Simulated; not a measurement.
# The band structure of Cu₂GeTe₃

Cu₂GeTe₃ in the orthorhombic space group Imm2, with a = 4.297 Å, b = 12.645 Å and c = 5.917 Å. The bands below were calculated with the LDA functional (a plane-wave cutoff of 420 eV and 6 × 6 × 6 k-points). Dots are the computed points. Zero is the Fermi level.

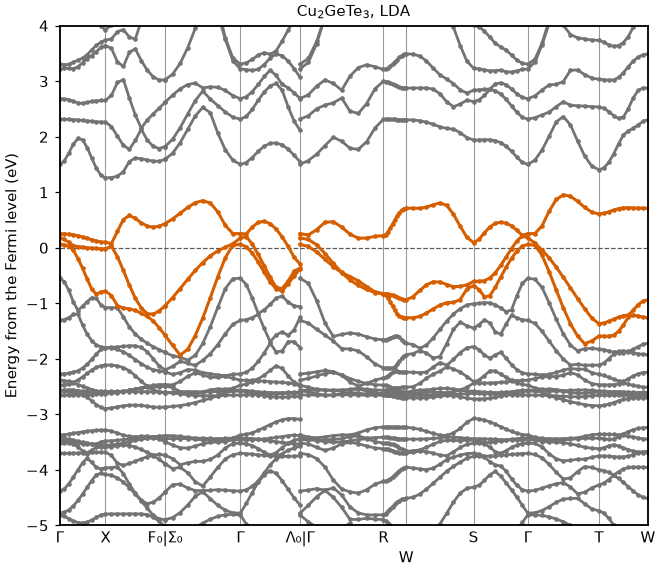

Three bands cross the Fermi level on these lines, so there is no gap. The lowest of them runs from −1.93 eV between Σ₀ and Γ (about 20 % of the way from Σ₀) to 0.06 eV at Γ. Another, higher up, runs from −1.37 eV at T to 0.22 eV between Γ and S (about 10 % of the way from Γ). The run leaves out spin–orbit coupling, which for Te splits and shifts bands noticeably. Whether Cu₂GeTe₃ takes this structure at room conditions isn't tested here.

Cost of the run (SCF and bands, LDA, Cu2GeTe3, 6 atoms, k-mesh 6×6×6, cutoff 420 eV): 49 s of wall time on 4 threads of Arm Neoverse V2, shared host.
